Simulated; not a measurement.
SnHgF6

Input file:

```
crystal:
  lattice:
    - [2.6149065, 1.50971697, 5.09946189]
    - [-2.6149065, 1.50971697, 5.09946189]
    - [0.0, -3.01943394, 5.09946189]
  atoms:
    - { symbol: Sn, position: [0.0, 0.0, 0.0] }
    - { symbol: Hg, position: [0.49999999999999994, 0.49999999999999994, 0.49999999999999994] }
    - { symbol: F, position: [0.06899763000000006, 0.38652607, 0.77194418] }
    - { symbol: F, position: [0.38652607000000005, 0.77194418, 0.06899763000000002] }
    - { symbol: F, position: [0.7719441800000001, 0.06899763, 0.38652607000000005] }
    - { symbol: F, position: [0.22805582000000002, 0.9310023700000001, 0.6134739300000001] }
    - { symbol: F, position: [0.6134739300000001, 0.22805582000000008, 0.93100237] }
    - { symbol: F, position: [0.9310023699999999, 0.6134739299999998, 0.22805581999999996] }
basis:
  ecutwfc: 550.0
kpoints:
  mp_grid:
    grid: [4, 4, 4]
hamiltonian:
  xc: lda
  pseudopotentials:
    kind: paw
scf:
  occupations:
    method: fixed
output:
  write_density: true
  volumetric_format: npy
  elf: true
  dos:
    de: 0.1
    method: tetrahedron
    nscf_kmesh:
      kspacing: 0.24
  eigenvalues: true
```

Launched as:

```sh
python scf_snhgf6.py
```

Below, planes, directions and counts refer to the conventional cell (a = 5.23 Å, b = 5.23 Å, c = 15.30 Å, α = 90.00°, β = 90.00°, γ = 120.00°).

Space group R-3; a structure from a database of computed crystals, not necessarily the ambient phase.

Computed with DFT LDA, plane waves, PAW.

Core electrons are frozen (PAW), and the valence fields are smoothed inside the atomic spheres.

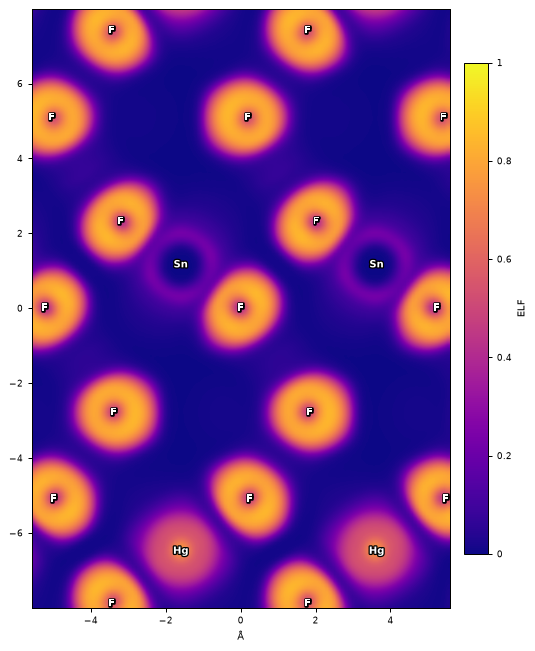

Figure 1. ELF on the (100) plane of the conventional cell.

What do the fields say about this system?

Answer. The plane passes through Sn, Hg and F nuclei. Sn–F (1.98 Å): the ELF peaks at about 0.75 in the valence shell of F, 0.6 Å from its nucleus, and is about 0.20 at the midpoint: no localised pair shows between them. Hg–F (2.31 Å): the ELF is about 0.15 at the midpoint; no shared electron pair shows on this line. The ELF also peaks beside F, away from the bonds: lone-pair regions. The features right at Hg lie inside the PAW spheres, where the map follows smoothed inner orbitals and isn't to be read closely.

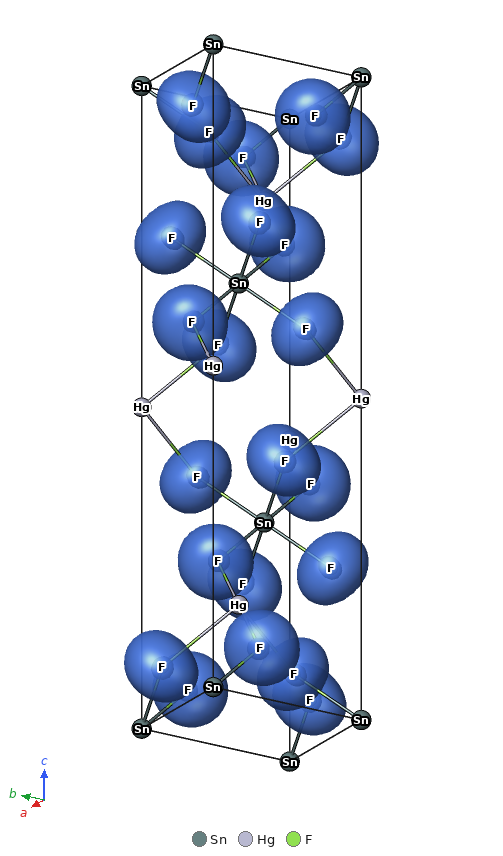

Figure 2. Isosurface of the ELF at 0.65 (blue), seen at an oblique angle. Core shells and regions of very low density are left out. Sticks mark near contacts.

Identify the bonds, lone pairs and shells in this picture.

Answer. At this value the surface marks out 18 regions wrapped around F (the valence shell of each), counted in one cell of 24 atoms. Any copies at cell faces, edges or corners count once.

Does the calculation make it a metal, or give it a gap?

Answer. It is gapped, with a Kohn–Sham gap of 2.3 eV on the k-point mesh (the band edges may lie off the mesh, which would make the gap smaller).

Run time: the run behind this (8 atoms in its input) took 7.3 s (wall time) on one thread of Intel Xeon 6975P-C (Granite Rapids). The host was shared, so the time is rough. The program was a development build.
